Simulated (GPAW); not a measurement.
The S K edge of atom 5 in Ag3SI (Pm-3m), with 6 Ag at 2.44 Å (octahedral, site symmetry m-3m), was computed in 2 ways: full core hole (charged cell) and no core hole. Program and functional: GPAW, LDA, Gaussian full width 0.9 eV up to 4 eV, rising linearly to 3.5 eV at 25 eV; cells of 5 and 10 atoms (the run without a hole in the smaller).

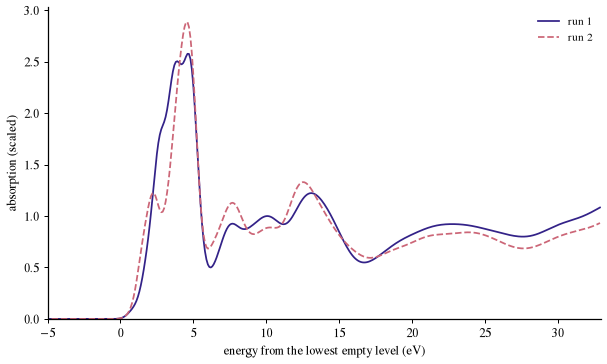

Each run is counted from its own lowest empty level or Fermi level and scaled to a mean of 1 over its first 20 eV.

**Question.** Which run is which?

Run 1: full core hole (charged cell) (area from −2 to 6 eV 8.0, main maxima 4.6 eV (2.58), 7.7 eV (0.93), 10.1 eV (1.00) and 13.1 eV (1.22)). Run 2: no core hole (area from −2 to 6 eV 7.6, main maxima 2.3 eV (1.22), 4.6 eV (2.89), 7.7 eV (1.13) and 12.5 eV (1.33)). With each curve scaled to its own mean, the area from −2 to 6 eV with the hole is 8.0 against 7.6, and the centre of weight from −1 to 20 eV moves by -0.1 eV (first and strongest maxima below 20 eV: 2.3 eV (1.22), 4.6 eV (2.89) and 12.5 eV (1.33) without the hole, 4.6 eV (2.58), 10.1 eV (1.00) and 13.1 eV (1.22) with it); the shape changes all the same, by 19 % r.m.s.

Wall times of the underlying runs (GPAW, LDA, Ag3SI, cutoff 430 eV), all on 4 MPI ranks of Arm Neoverse V2, shared host:

| run | atoms | k-mesh | spectrum's k-mesh | empty bands | core hole | wall time |
| --- | --- | --- | --- | --- | --- | --- |
| SCF | 5 | 5×5×5 | – | – | – | 6.6 s |
| core-level spectrum | 5 | 5×5×5 | 5×5×5 | 73 | – | 18 s |
| core-level spectrum | 10 | 4×4×4 | 5×5×5 | 142 | FCH | 1.8 min |

[Hosts, paths, dates, database ids (printed as entryN), source tags and the programs' standing remarks are cut or masked in the printed files.]

[Lists of maxima count a maximum above −3 eV only where it reaches 4 % of the highest in the window and stands out from its surroundings by 2 % of it (1.5 % where it reaches 55 %); shoulders and weaker maxima are passed over, and of the rest the first, up to two pre-edge ones and the few strongest are named.]
